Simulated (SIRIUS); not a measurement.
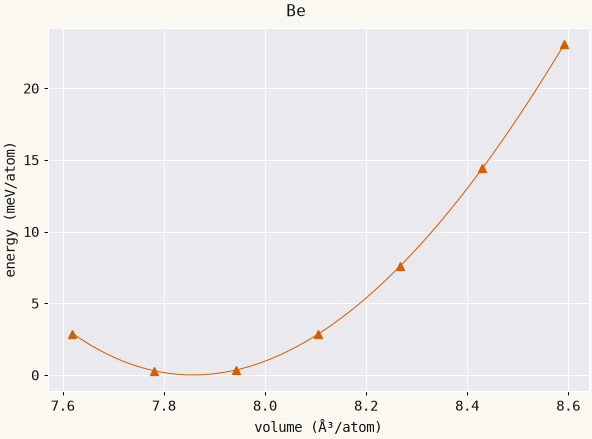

Plotted: energy against volume for Be, space group P6_3/mmc (No. 194).

Starting cell:
```yaml
crystal:
  lattice:
    - [2.28530, 0.00000, 0.00000]
    - [-1.14265, 1.97913, 0.00000]
    - [0.00000, 0.00000, 3.58420]
  atoms:
    - { symbol: Be, position: [0.66667, 0.33333, 0.75000] }
    - { symbol: Be, position: [0.33333, 0.66667, 0.25000] }
```

Calculation (SIRIUS 7.12.0): all-electron LAPW DFT, no spin polarisation; energies at scaled volumes of the given cell, shape and fractions fixed, counted from the fit's minimum, third-order Birch-Murnaghan fit. Level: WC.

- k mesh: 13×13×8
- occupations: Fermi–Dirac
- smearing width: 0.05 eV
- potentials: all electron FP LAPW
- program settings: basis apw+lo standard, gk cutoff 3.42 1/bohr, pw cutoff 20 1/bohr

This calculation gives: equilibrium volume 7.86 Å³/atom and bulk modulus 123 GPa.

Now the level changes from WC to RPBE. Predict the effect.

The equilibrium volume rises from 7.86 to 8.12 Å³/atom (+3.3 %) and the bulk modulus falls from 123 to 118 GPa (−4.1 %).

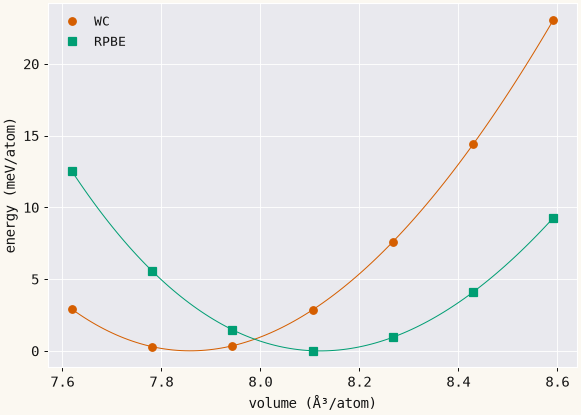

The two results together.

For both, limits of the calculation: shape and atomic fractions are frozen while scaling, which makes layered, chain and framework solids too stiff.

V0 and the bulk modulus come from third-order Birch–Murnaghan fits.

Wall time of the runs with 2 atoms in the input: WC equation of state, 1.7 min; RPBE equation of state, 1.9 min. They ran on one thread of Arm Neoverse V2. The times give a sense of scale, and aren't a controlled comparison. The hosts were shared with other jobs.
